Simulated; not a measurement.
## Single-point calculation of C2H6BO (charge +1)

The run: single-point calculation of C2H6BO, charge +1, SMILES BC(=C)[OH2+]. Method and program: RKS wB97M-V/def2-TZVPP.

The geometry is a minimum found at another level. The geometry comes from this level: PBE0-D4/def2-TZVP.

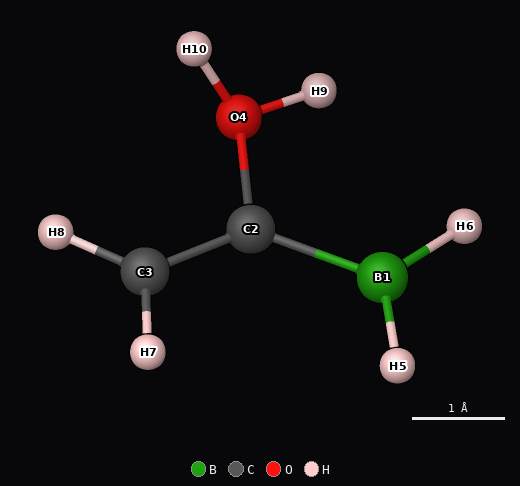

Figure 1. The structure (ball-and-stick view, seen at a tilt; atoms are numbered from 1 in the order of the input). Bond lengths as drawn: B–C 1.53 Å, B–H 1.18 to 1.19 Å, C–C 1.32 Å, C–H 1.08 to 1.09 Å, C–O 1.51 Å and H–O 0.97 to 0.98 Å.

## The input
```yaml
crystal:
  periodic: [false, false, false]
  atoms:
    - {symbol: B, position_ang: [-0.696298, 0.551378, -1.186115]}
    - {symbol: C, position_ang: [-0.059785, -0.111166, 0.040530]}
    - {symbol: C, position_ang: [-0.171364, -1.332203, 0.534795]}
    - {symbol: O, position_ang: [0.783211, 0.819263, 0.883915]}
    - {symbol: H, position_ang: [-1.378234, -0.125126, -1.879140]}
    - {symbol: H, position_ang: [-0.496436, 1.708337, -1.401497]}
    - {symbol: H, position_ang: [-0.769398, -2.041800, -0.025377]}
    - {symbol: H, position_ang: [0.287135, -1.674740, 1.457474]}
    - {symbol: H, position_ang: [0.821698, 1.710300, 0.489806]}
    - {symbol: H, position_ang: [1.679479, 0.495746, 1.085619]}
basis:
  gaussian: {orbitals: def2-TZVPP}
total_charge: 1
hamiltonian: {xc: {name: wB97M-V}}
```

Machine: 2 threads of AMD EPYC, 23 GiB of memory available, shared host.

Launched with:
```bash
dft run in.yaml --threads 2 --pin off --events-out ev --progress --plain --max-ram 4352MiB
```

## The program's output
```
Functional definition: wB97M-V
  name "wB97M-V"
  cite "Mardirossian & Head-Gordon, J. Chem. Phys. 144, 214110 (2016) doi:10.1063/1.4952647"
  cite "Becke, J. Chem. Phys. 107, 8554 (1997) doi:10.1063/1.475007"
  cite "Vydrov & Van Voorhis, J. Chem. Phys. 133, 244103 (2010) doi:10.1063/1.3521275"
  # Of w^i u^j: cxij and so on, Table III.
  parameter omega = 0.3/bohr
  parameter cx = 0.15
  parameter cx01 = 1.007
  parameter cx10 = 0.259
  parameter css00 = 0.443
  parameter css04 = -1.437
  parameter css10 = -4.535
  parameter css20 = -3.390
  parameter css43 = 4.278
  parameter cos00 = 1.000
  parameter cos10 = 1.358
  parameter cos20 = 2.924
  parameter cos21 = -8.812
  parameter cos60 = -1.390
  parameter cos61 = 9.142
  parameter b = 6.0
  parameter c = 0.01
  gx(w, u) = 1 - cx + cx01*u + cx10*w
  gss(w, u) = css00 + css04*u^4 + css10*w + css20*w^2 + css43*w^4*u^3
  gos(w, u) = cos00 + cos10*w + (cos20 + cos21*u)*w^2 + (cos60 + cos61*u)*w^6
  exchange = spin_sum(e_x_unif_sr(omega)*gx(b97_w, b97_u_x)) + cx*exact_x_sr(omega) + exact_x_lr(omega)
  correlation = spin_sum(e_c_pw_mod_same_spin*gss(b97_w, b97_u_same))
      + integral(e_c_pw_mod_opposite_spin*gos(b97_w_opposite, b97_u_opposite)) + vv10(b, c)
1034 factors; their error is unknown
277 factors; integrals over basis functions are off by at most 9.6e-6 eV
mean field evaluation 1: about -4878.2144 eV, gradient 6.1e1 eV
mean field evaluation 2: about -4880.7912 eV, gradient 5.2e1 eV
mean field evaluation 4: about -4885.2929 eV, gradient 2.1e0 eV
mean field evaluation 8: about -4885.3055 eV, gradient 7.1e-2 eV
mean field evaluation 16: about -4885.2946 eV, gradient 3.5e-5 eV
mean field -4885.29460509 eV, -179.5312653653 hartree, gradient 3.5e-5 eV, S^2 0.000000; 0 other end points of the search recorded, 0 dependent functions left out
reference -4885.29465217 eV, -179.5312670957 hartree; 15, 15 occupied and 193, 193 virtual orbitals, 1034 factors
Total energy: -4885.29465217 eV, -179.5312670957 hartree
```

## Results in brief

| quantity | value |
| --- | --- |
| outcome | converged |
| total energy | −4885.2947 eV |
| SCF solution under orbital rotations | stable |
| wall time | 6 s (CPU time 11 s) |
| peak memory | 0.42 GiB |
